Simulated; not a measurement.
# YCo2Ge2 (I4/mmm): seeking the equilibrium cell

Where does the pressure of YCo2Ge2 (I4/mmm) vanish?

Program: an electronic-structure code. Level of theory: DFT PBE, scalar-relativistic, plane waves, PAW. These are calculated values, not measurements.

These runs use a low cutoff (300 eV) and a coarse mesh on purpose, to show what cheap settings give: their numbers aren't properties of the material.

### Step 1. Starting point

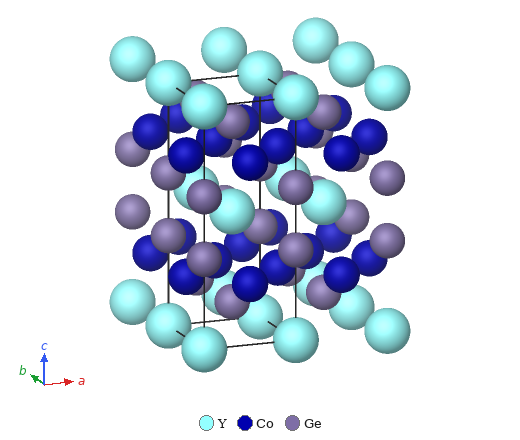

Start, viewed slightly off an axis; yttrium light teal, cobalt blue, germanium purple. 2×2×1 cells are drawn. Atoms on the faces are drawn again on the opposite ones. The cell drawn here is the conventional one.

Coordinates:

```
CELL_PARAMETERS angstrom
-1.96539 1.96539 5.02550
1.96539 -1.96539 5.02550
1.96539 1.96539 -5.02550
ATOMIC_POSITIONS crystal
Y 0.00000 0.00000 0.00000
Co 0.75000 0.25000 0.50000
Co 0.25000 0.75000 0.50000
Ge 0.62888 0.62888 0.00000
Ge 0.37112 0.37112 0.00000
```

The moments start at Co 1.50 μB.

### Step 2. First run, at the start cell

File input.yaml:

```yaml
crystal:
  lattice:
    - [-1.9653851079, 1.9653851079, 5.0255028353]
    - [1.9653851079, -1.9653851079, 5.0255028353]
    - [1.9653851079, 1.9653851079, -5.0255028353]
  atoms:
    - { symbol: "Y", position: [0.0, 0.0, 0.0] }
    - { symbol: Co, position: [0.75, 0.25, 0.5], spin: 1.5 }
    - { symbol: Co, position: [0.25, 0.75, 0.5], spin: 1.5 }
    - { symbol: Ge, position: [0.62888054, 0.62888054, 0.0] }
    - { symbol: Ge, position: [0.37111946, 0.37111946, 0.0] }
basis:
  ecutwfc: 300
  ecutrho_ratio: 4
kpoints:
  mp_grid: { grid: [6, 6, 6] }
hamiltonian:
  xc: pbe
scf:
  occupations: { method: gaussian, width: 0.05 }
output:
  forces: true
  stress: true
  eigenvalues: true
  populations: true
magnetization:
  spin_polarized: true
relax:
  f_tol: 0.01
  max_steps: 60
  cell: { stress_tol: 0.04 }
```

Started as:

```bash
$ dft run input.yaml --threads 1 --pin off --max-ram 2560MiB --backend cpu --events-out ev --progress --plain --runs-dir out
```

The log of the run:

```text
Warning: basis.ecutwfc = 300 eV is below the records' recommended 420 eV, and the density's cutoff is lower with it unless basis.ecutrho_ratio is high enough to keep the records' density cutoff: compare with a run at a higher cutoff
Warning: basis.ecutrho_ratio = 4 (ecutrho = 1200 eV) is below the records' recommended 1680 eV
Warning: RAYON_NUM_THREADS=1 ignored (pool sized by the plan → 1); use --threads N
basis.fft_grid_basis auto: the FFT boxes are laid along the combinations [[1, 0, 1], [0, 1, 1], [0, 0, 1]] of the cell's own vectors, 3.931, 3.931 and 5.743 Å long. The dense box has 24×24×36 points. Along the cell's own vectors, as sized, it would have 36×36×36, 2.25 times as many. Of the 16 symmetry operations that the crystal satisfies within crystal.symmetry.tolerance (time reversal apart; of a slab, those that keep its plane) the dense box along the cell's own vectors carries 16, and the one as laid loses 12 of those. basis.fft_grid_basis: typed keeps the cell's own vectors: state it where this run's energies or levels are differenced outside the engine with another run's, or held beside a run that keeps those vectors.
Engine: dft, aarch64-unknown-linux-gnu
Pseudopotentials: kind: paw
Pseudopotential: Y, paw, valence charge 11, recommended cutoff 420 eV (normal), Y.paw
Pseudopotential: Co, paw, valence charge 17, recommended cutoff 420 eV (normal), Co.paw
Pseudopotential: Ge, paw, valence charge 14, recommended cutoff 420 eV (normal), Ge.paw
Functional definition: PBE
  parameter kappa = 0.804
  parameter beta = 0.06672455060314922
  exchange = pbe_x(kappa = kappa, mu = beta*pi^2/3)
  correlation = pbe_c(beta = beta)
Crystal: 5 atoms, lattice volume = 77.649 Å³
Basis set: ecut = 300 eV, 907 PW (Γ), FFT grids on a1+a3, a2+a3, a3, exchange–correlation on 48×48×72 points (8 copies of the dense FFT grid, shifted against one another)
Bands: 46, of which v1, the nominal top of the filled ones, is band 37 counted from 1 (36 counted from 0)
Symmetry: 16 space group operations
Space group: I4/mmm (ITA 139), of the structure as read, at distance tolerance 4.3e-5 Å
Magnetic group: BNS 139.531 (UNI 1191), of the structure as read, at distance tolerance 4.3e-5 Å
k-points: 30 of 216
Non-local potential: Y, projectors of the file, l = 0: 3, l = 1: 2, l = 2: 2, l = 3: 1
Non-local potential: Co, projectors of the file, l = 0: 3, l = 1: 2, l = 2: 3, l = 3: 1
Non-local potential: Ge, projectors of the file, l = 0: 2, l = 1: 2, l = 2: 3, l = 3: 1
PAW form: soft (Blöchl's): semilocal exchange-correlation on the pseudo side does not see the compensation charge
PAW one-centre angular grid: Y, 590 points (default); XC on 64 Gauss nodes
PAW one-centre angular grid: Co, 590 points (default); XC on 64 Gauss nodes
PAW one-centre angular grid: Ge, 590 points (default); XC on 64 Gauss nodes
Initial density: superposition of atomic densities (chi_scale 0.1, normalization cell, long waves kept (reshape's long-wave potential 0.00 eV rms))
Starting moments: Σ|m| = 3 μB on 2 of 5 sites
Initial wavefunctions: pseudopotential atomic-orbital guess
Functional: x = pbe(κ = 0.804, μ = 0.2195149727645171), c = pbe(β = 0.06672455060314922)
SCF iter   1: F=—  HF=-22692.079421 eV  |F-HF|=—  |Δ(HF+E_count)|=         —  Δρ=5.79e-2 (↑5.77e-2 ↓5.79e-2)  dr2=6.68e0  dr2_m=2.09e-2  M=2.541 μB ∫|m|=2.937 μB  β_m=0.30  ethr=3.10e-3  ⟨swp⟩=5.2  Hψ=8461  notcnv=0  defer=10
Mixer restart at iter 1: flushing history
preconditioner: auto → Kerker (q_TF=auto, 2.700 Å⁻¹)  [metal: Δε(μ)=0.011 eV  Ē_g=15.868 eV  σ=0.050 eV  W_gap=0.13  n_scr=32 (ndim 8)  ℏωp=31.3 eV  f_vac=0.000  D(μ)=5.79/eV (n_scr^D=76)]
spin=Collinear: Kerker preconditioning applied to the charge; magnetization (m = ρ↑ − ρ↓) channel mixes plain (no charge-response kernel on spin).
SCF iter   2: F=—  HF=-22689.290044 eV  |F-HF|=—  |Δ(HF+E_count)|=    2.79e0  Δρ=1.81e-2 (↑1.26e-2 ↓1.81e-2)  dr2=5.17e-1  dr2_m=2.94e-2  M=2.413 μB ∫|m|=2.783 μB  β_m=0.29  ethr=3.10e-3  ⟨swp⟩=2.0  Hψ=5637  notcnv=0  defer=191
SCF iter   3: F=—  HF=-22690.095873 eV  |F-HF|=—  |Δ(HF+E_count)|=   8.06e-1  Δρ=2.59e-2 (↑1.04e-2 ↓2.59e-2)  dr2=8.33e-1  dr2_m=7.98e-2  M=2.205 μB ∫|m|=2.622 μB  β_m=0.39  ethr=7.08e-4  ⟨swp⟩=2.0  Hψ=3504  notcnv=0  defer=192
SCF iter   4: F=-22692.041934 eV  HF=-22691.736476 eV  |F-HF|=3.05e-1  |Δ(HF+E_count)|=    1.64e0  Δρ=2.05e-2 (↑1.30e-2 ↓2.05e-2)  dr2=4.56e-1  dr2_m=1.62e-1  M=1.878 μB ∫|m|=2.311 μB  β_m=0.75  ethr=7.08e-4  ⟨swp⟩=2.1  Hψ=3905  notcnv=0  defer=193
SCF iter   5: F=-22691.200957 eV  HF=-22692.259149 eV  |F-HF|=1.06e0  |Δ(HF+E_count)|=   5.23e-1  Δρ=3.95e-2 (↑7.80e-3 ↓3.95e-2)  dr2=1.68e0  dr2_m=1.96e-1  M=1.480 μB ∫|m|=1.918 μB  β_m=0.24  ethr=6.25e-4  ⟨swp⟩=2.0  Hψ=4243  notcnv=0  defer=194  recentre
SCF iter   6: F=-22692.123800 eV  HF=-22691.813350 eV  |F-HF|=3.10e-1  |Δ(HF+E_count)|=   4.46e-1  Δρ=1.55e-2 (↑1.55e-2 ↓9.26e-3)  dr2=1.29e-1  dr2_m=7.04e-2  M=1.664 μB ∫|m|=2.062 μB  β_m=0.40  ethr=6.25e-4  ⟨swp⟩=2.8  Hψ=4983  notcnv=0  defer=194
SCF iter   7: F=-22692.204852 eV  HF=-22692.734077 eV  |F-HF|=5.29e-1  |Δ(HF+E_count)|=         —  Δρ=6.05e-2 (↑6.05e-2 ↓3.98e-2)  dr2=3.47e-1  dr2_m=1.77e0  M=0.093 μB ∫|m|=0.334 μB  β_m=1.00  ethr=1.76e-4  ⟨swp⟩=2.8  Hψ=4661  notcnv=0  defer=180
Mixer restart at iter 7: flushing history
SCF iter   8: F=—  HF=-22692.614207 eV  |F-HF|=—  |Δ(HF+E_count)|=   1.20e-1  Δρ=3.46e-2 (↑2.48e-2 ↓3.46e-2)  dr2=1.70e0  dr2_m=1.76e-2  M=0.074 μB ∫|m|=0.161 μB  β_m=0.66  ethr=6.85e-5  ⟨swp⟩=2.7  Hψ=5907  notcnv=0  defer=179
SCF iter   9: F=—  HF=-22692.793647 eV  |F-HF|=—  |Δ(HF+E_count)|=   1.79e-1  Δρ=3.11e-2 (↑3.11e-2 ↓2.21e-2)  dr2=1.13e0  dr2_m=1.53e-2  M=0.022 μB ∫|m|=0.081 μB  β_m=0.51  ethr=6.85e-5  ⟨swp⟩=3.0  Hψ=6904  notcnv=0  defer=154
SCF iter  10: F=—  HF=-22692.551302 eV  |F-HF|=—  |Δ(HF+E_count)|=   2.42e-1  Δρ=6.06e-3 (↑2.01e-3 ↓6.06e-3)  dr2=2.38e-2  dr2_m=1.07e-2  M=0.022 μB ∫|m|=0.073 μB  β_m=0.75  ethr=6.85e-5  ⟨swp⟩=2.3  Hψ=5865  notcnv=0  defer=161
SCF iter  11: F=—  HF=-22692.547945 eV  |F-HF|=—  |Δ(HF+E_count)|=   3.36e-3  Δρ=5.57e-3 (↑2.51e-3 ↓5.57e-3)  dr2=3.27e-2  dr2_m=1.87e-3  M=-0.008 μB ∫|m|=0.024 μB  β_m=0.69  ethr=3.26e-5  ⟨swp⟩=2.2  Hψ=4803  notcnv=0  defer=161
SCF iter  12: F=—  HF=-22692.550498 eV  |F-HF|=—  |Δ(HF+E_count)|=   2.55e-3  Δρ=3.21e-3 (↑1.82e-3 ↓3.21e-3)  dr2=1.30e-2  dr2_m=3.80e-4  M=-0.003 μB ∫|m|=0.010 μB  β_m=0.84  ethr=3.26e-5  ⟨swp⟩=1.6  Hψ=3507  notcnv=0  defer=160
SCF iter  13: F=—  HF=-22692.550945 eV  |F-HF|=—  |Δ(HF+E_count)|=   4.47e-4  Δρ=4.84e-4 (↑4.84e-4 ↓4.16e-4)  dr2=4.09e-4  dr2_m=9.47e-7  M=0.001 μB ∫|m|=0.001 μB  β_m=0.84  ethr=1.77e-5  ⟨swp⟩=2.0  Hψ=3439  notcnv=0  defer=162
SCF iter  14: F=—  HF=-22692.550955 eV  |F-HF|=—  |Δ(HF+E_count)|=   1.03e-5  Δρ=5.44e-5 (↑5.44e-5 ↓4.90e-5)  dr2=9.65e-6  dr2_m=1.22e-8  M=0.000 μB ∫|m|=0.000 μB  β_m=0.92  ethr=5.60e-7  ⟨swp⟩=2.0  Hψ=3780  notcnv=0  defer=149
SCF iter  15: F=—  HF=-22692.550955 eV  |F-HF|=—  |Δ(HF+E_count)|=   2.70e-7  Δρ=2.07e-5 (↑9.12e-6 ↓2.07e-5)  dr2=5.16e-7  dr2_m=2.92e-8  M=0.000 μB ∫|m|=0.000 μB  β_m=0.96  ethr=1.32e-8  ⟨swp⟩=1.9  Hψ=3595  notcnv=0  defer=149
SCF iter  16: F=—  HF=-22692.550955 eV  |F-HF|=—  |Δ(HF+E_count)|=   2.52e-8  Δρ=4.54e-6 (↑4.54e-6 ↓2.87e-6)  dr2=3.47e-8  dr2_m=6.10e-10  M=0.000 μB ∫|m|=0.000 μB  β_m=0.98  ethr=7.07e-10  ⟨swp⟩=2.0  Hψ=4180  notcnv=0  defer=149
SCF iter  17: F=-22692.550955 eV  HF=-22692.550955 eV  |F-HF|=3.46e-9  |Δ(HF+E_count)|=  2.04e-10  Δρ=1.45e-6 (↑9.18e-7 ↓1.45e-6)  dr2=4.35e-9  dr2_m=5.49e-11  M=-0.000 μB ∫|m|=0.000 μB  ethr=4.75e-11  ⟨swp⟩=6.8  Hψ=8879  notcnv=0
at 1 of the mixer's solves, the last at iteration 3, it left a direction of its history that read negative out of its fit and stepped the other way along it
WARN: the starting moments were not kept: the SCF closed with an absolute magnetisation of 1.1e-5 μB, where they sum to 3 μB in size (2 sites). That is at most 0.1 of that sum. Measured as dr2_m measures the in/out step, that magnetisation stands 7.0e-11 eV from none, at or under the dr2_threshold of 1.0e-7 eV: it is no larger than a step whose dr2_m would equal this threshold. The system may hold no moment; this SCF shows only that its start led to no more than that. To try another start: raise the starting moments (crystal.atoms[].spin, magnetization.per_species, magnetization.initial_magnetization, or on a non-collinear deck that types none of these the spinor_matrix: blocks that start its atoms; where the total moment is fixed, keep their sum and leave initial_magnetization as it is; typed ones take the place of any that the run laid by itself, positive ones on a crystal's lanthanoids without a Hubbard term where scf.initial_density.shell_occupations: [] is typed) or, if the notice of its spin-set hold's release reads "site moments contracting" or "site moments show no strong build", lengthen the hold (scf.mixing.spin_hold: { on: { confirm: 4 } }). Each may lead to a state that holds a moment. A second SCF, from the converged charge density, with the starting moments and any scf.initial_density.shell_occupations laid on it anew, would have followed, and was not run: the deck does not ask for one (magnetization.retry_lost_moments is false, the default). To let it run, set magnetization.retry_lost_moments: true and run the deck again, where that key's refused combinations let it; where memory then withholds it, that run's warning says so.
SCF 1 converged in 17 iterations: F = -22692.550955 eV  dr2 = 4.35e-9
relax step   1: F+E_penalty+E_count = -22692.55095542 eV  Δ(F+E_penalty+E_count) = +0.000e0 eV  max|allowed force component| = 2.502e-1 eV/Å  Δτ_max = 0.0000 Å  P = +3.080 GPa  Ω = 77.649 Å³  (17 SCF iters, dr2 threshold 1.00e-7 eV, accepted)
[... from here on, the SCF cycles and remarks between the steps are left out, and one step in 2 is shown ...]
relax step   2: F+E_penalty+E_count = -22692.31162242 eV  Δ(F+E_penalty+E_count) = +2.393e-1 eV  max|allowed force component| = 1.713e-1 eV/Å  Δτ_max = 0.0026 Å  P = -3.294 GPa  Ω = 79.146 Å³  energy of the carried Pulay correction = -2.372e-1 eV  (10 SCF iters, dr2 threshold 5.00e-7 eV, rejected (line search))
relax step   4: F+E_penalty+E_count = -22692.45712062 eV  Δ(F+E_penalty+E_count) = -4.458e-3 eV  max|allowed force component| = 4.928e-3 eV/Å  Δτ_max = 0.0079 Å  P = +0.024 GPa  Ω = 78.294 Å³  energy of the carried Pulay correction = -1.027e-1 eV  (7 SCF iters, dr2 threshold 5.00e-7 eV, accepted)
relax step   6: F+E_penalty+E_count = -22692.56242675 eV  Δ(F+E_penalty+E_count) = -1.058e-1 eV  max|allowed force component| = 1.982e-3 eV/Å  Δτ_max = 0.0000 Å  P = +1.631 GPa  Ω = 78.297 Å³  stress off target by 2.28e0 GPa  SCF on the basis re-selected at this cell (its energy is not comparable with the rows above)  (13 SCF iters)
relax step   8: F+E_penalty+E_count = -22692.47385838 eV  Δ(F+E_penalty+E_count) = +2.961e-2 eV  max|allowed force component| = 1.170e-3 eV/Å  Δτ_max = 0.0006 Å  P = +0.026 GPa  Ω = 78.861 Å³  energy of the carried Pulay correction = -9.194e-2 eV  (9 SCF iters, dr2 threshold 5.00e-7 eV, accepted)
relax step  10: F+E_penalty+E_count = -22692.55918314 eV  Δ(F+E_penalty+E_count) = -8.661e-2 eV  max|allowed force component| = 4.285e-3 eV/Å  Δτ_max = 0.0000 Å  P = +0.697 GPa  Ω = 78.870 Å³  stress off target by 1.11e0 GPa  SCF on the basis re-selected at this cell (its energy is not comparable with the rows above)  (13 SCF iters)
relax step  12: F+E_penalty+E_count = -22692.51251684 eV  Δ(F+E_penalty+E_count) = +7.489e-3 eV  max|allowed force component| = 1.711e-4 eV/Å  Δτ_max = 0.0002 Å  P = +0.008 GPa  Ω = 79.162 Å³  energy of the carried Pulay correction = -4.750e-2 eV  (9 SCF iters, dr2 threshold 4.25e-8 eV, accepted)
relax step  14: F+E_penalty+E_count = -22692.55333891 eV  Δ(F+E_penalty+E_count) = +1.668e-2 eV  max|allowed force component| = 7.682e-3 eV/Å  Δτ_max = 0.0008 Å  P = +0.007 GPa  Ω = 79.265 Å³  energy of the carried Pulay correction = -1.683e-2 eV  (8 SCF iters, dr2 threshold 5.00e-7 eV, accepted)
relax step  16: F+E_penalty+E_count = -22692.57315724 eV  Δ(F+E_penalty+E_count) = +4.294e-3 eV  max|allowed force component| = 3.174e-2 eV/Å  Δτ_max = 0.0023 Å  P = -0.050 GPa  Ω = 79.291 Å³  energy of the carried Pulay correction = -4.273e-3 eV  (8 SCF iters, dr2 threshold 1.18e-7 eV, rejected (line search))
relax step  18: F+E_penalty+E_count = -22692.57350876 eV  Δ(F+E_penalty+E_count) = +1.510e-3 eV  max|allowed force component| = 2.061e-6 eV/Å  Δτ_max = 0.0002 Å  P = -0.001 GPa  Ω = 79.289 Å³  energy of the carried Pulay correction = -3.980e-3 eV  (8 SCF iters, dr2 threshold 2.91e-8 eV, accepted)
relax step  20: F+E_penalty+E_count = -22692.57604017 eV  Δ(F+E_penalty+E_count) = +1.001e-3 eV  max|allowed force component| = 1.047e-5 eV/Å  Δτ_max = 0.0001 Å  P = -0.002 GPa  Ω = 79.294 Å³  energy of the carried Pulay correction = -1.013e-3 eV  (5 SCF iters, dr2 threshold 2.91e-8 eV, accepted)
relax step  22: F+E_penalty+E_count = -22692.57678110 eV  Δ(F+E_penalty+E_count) = +4.560e-4 eV  max|allowed force component| = 1.007e-5 eV/Å  Δτ_max = 0.0000 Å  P = -0.000 GPa  Ω = 79.296 Å³  energy of the carried Pulay correction = -4.615e-4 eV  (7 SCF iters, dr2 threshold 1.26e-8 eV, accepted)
relax step  23: F+E_penalty+E_count = -22692.58072571 eV  Δ(F+E_penalty+E_count) = -3.945e-3 eV  max|allowed force component| = 3.808e-4 eV/Å  Δτ_max = 0.0000 Å  P = -0.005 GPa  Ω = 79.296 Å³  stress off target by 3.94e-2 GPa  SCF on the basis re-selected at this cell (its energy is not comparable with the rows above)  (10 SCF iters)
[... 1 line left out ...]
SCF converged after 10 iterations
Magnetization: -0.0000 μB (36.5000 up, 36.5000 down)
Absolute magnetization: 0.0000 μB (∫|ρ↑−ρ↓|, with the PAW one-centre terms)
Spin contamination: 0.0000 ħ² per cell (⟨S²⟩ above its minimum at these occupations)
Per-site moments (μB) at R_I (Å): [(-1.8830810861877876e-11, 1.2710332196799412), (-2.056626985037972e-11, 0.9617354006331758), (-2.0566379152213624e-11, 0.9617354006331758), (-1.9693686008538868e-12, 0.9617354006331758), (-1.9694617621521554e-12, 0.9617354006331768)]
Free energy (F): -22692.580726 eV
Harris-Foulkes:  -22692.580726 eV  (|F-HF|=1.46e-11)
Internal energy: -22692.577938 eV  (E = F + TS)
E sigma→0 (E₀):  -22692.579332 eV
Entropy (-TS):   -0.002787 eV (-0.557 meV/atom)
Fermi energy:    14.384788 eV
--- Per-component energies (eV) ---
  E_band       = -827.465155
  E_kinetic    = 1444.275470
  E_local      = -12470.172089  (includes V_loc(G=0)·N_el)
  E_nonlocal   = 1839.483293
  E_hartree    = 5417.190263
  E_xc         = -644.618315
  E_vxc        = -741.770516  (∫ρ·V_xc dr)
  E_paw        = -9933.602130  (= ΣΔE_a)
  E_vpaw       = -1733.645038  (= ΣTr[D̂ρ^β])
  E_aug_tail   = -0.017009  (compensation charges beyond the density's cutoff)
  E_ewald      = -8345.117421
  E_smearing   = -0.002787  (= −TS)
  E_closure    = 0.000000  (closes the sum)
  Σ components = -22692.580726   (vs F -22692.580726, Δ=0.00e0)
--- Forces (eV/Å), atoms counted from 1 ---
  atom   1  Y     -0.00000000     0.00000000    -0.00000000
  atom   2  Co     0.00000000     0.00000000     0.00000000
  atom   3  Co    -0.00000000     0.00000000     0.00000000
  atom   4  Ge     0.00000000     0.00000000     0.00038077
  atom   5  Ge     0.00000000     0.00000000    -0.00038077
  max |Σ_I F_I| component: 4.34e-19 eV/Å
--- Stress (GPa, compression-positive) ---
       -0.027084       0.000000       0.000000
        0.000000      -0.027084       0.000000
       -0.000000       0.000000       0.039434
  P = ⅓ Tr σ = -0.0049 GPa (-0.049 kbar)
--- Band table (eV; the first three rows and the last of 60) ---
[... 4 lines left out ...]
--- Relaxed structure (16 steps of the walk, 14 accepted, 7 SCFs on fresh bases) ---
  F+E_penalty+E_count = -22692.58072571 eV   max|allowed force component| = 3.808e-4 eV/Å   (the final SCF, on the basis selected at the relaxed cell)
  cell:  # Å, volume = 79.2962 Å³
    - [-1.9745526541105591, 1.9745526541105591, 5.084576294982695]
    - [1.9745526541105591, -1.9745526541105591, 5.084576294982695]
    - [1.9745526541105591, 1.9745526541105591, -5.084576294982695]
  atoms:
    - { symbol: Y, position: [3.236100569488952e-21, 3.236100569488906e-21, -5.1101556092266036e-36] }
    - { symbol: Co, position: [0.75, 0.24999999999999997, 0.49999999999999994] }
    - { symbol: Co, position: [0.24999999999999997, 0.75, 0.49999999999999994] }
    - { symbol: Ge, position: [0.6280887882543207, 0.6280887882543207, 6.263666245021622e-35] }
    - { symbol: Ge, position: [0.37191121174567954, 0.37191121174567954, 2.477591137924421e-35] }
--- Löwdin populations: 5 sites ---
  site symbol       q [e]    m [muB]
     0      Y     10.6079    -0.0000
     1     Co     16.5794    -0.0000
     2     Co     16.5794    -0.0000
     3     Ge     14.4194     0.0000
     4     Ge     14.4194     0.0000
  spilling = 0.005405 (of n_electrons = 73.000000)
```

Wall time 3.7 min (1 thread of Arm Neoverse V2, shared host); peak memory 0.45 GiB.

How the relaxation went:

```tsv
step	energy from step 1 (meV/atom)	largest force component (eV/Å)	pressure (GPa)	volume (Å³/atom)
1	0.0	0.250	3.08	15.530
2	47.9	0.171	-3.29	15.829
3	19.7	0.152	0.15	15.663
4	18.8	0.005	0.02	15.659
5	18.9	0.002	0.00	15.659
6	-2.3	0.002	1.63	15.659
7	9.5	0.000	0.55	15.736
8	15.4	0.001	0.03	15.772
9	15.7	0.000	0.00	15.774
10	-1.6	0.004	0.70	15.774
11	6.2	0.000	0.12	15.823
12	7.7	0.000	0.01	15.832
13	-3.8	0.001	0.23	15.832
14	-0.5	0.008	0.01	15.853
15	-5.3	0.009	0.06	15.853
16	-4.4	0.032	-0.05	15.858
17	-4.8	0.003	0.02	15.856
18	-4.5	0.000	0.00	15.858
19	-5.2	0.001	0.01	15.858
20	-5.0	0.000	0.00	15.859
21	-5.3	0.000	0.00	15.859
22	-5.2	0.000	0.00	15.859
23	-6.0	0.000	0.00	15.859
```

Step 1 is the start. Steps 2, 16 were tried and not accepted. Steps 6, 10, 13, 15, 19, 21 repeat a cell on a basis chosen anew, so the energy can jump there without a move. Step 23 repeats the geometry before it on a plane-wave basis chosen anew for the final cell, which shifts the energy by -0.8 meV/atom. The run keeps the 16 symmetry operations that it found, so it can't reach a distortion that breaks them.

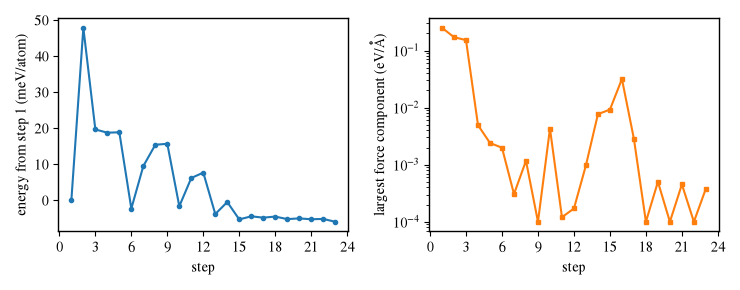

Energy and largest force along the relaxation.

Read off: volume 15.859 Å³/atom, pressure 0.00 GPa, a metal on this mesh, no moment left.

### Step 3. Outcome

| quantity | value |
| --- | --- |
| volume | 15.859 Å³/atom |
| pressure | 0.00 GPa |
| conventional cell | a = 3.949 Å, b = 3.949 Å, c = 10.169 Å, α = 90.00°, β = 90.00°, γ = 90.00° |
| gap on the mesh | none (metal) |

What this shows: The volume went from 15.53 to 15.86 Å³/atom (+2.1 %), where 0.00 GPa is left. A run loses the moments it was seeded with; other starts can end magnetic.

These runs use a low cutoff (300 eV) and a coarse mesh on purpose, to show what cheap settings give: their numbers aren't properties of the material.
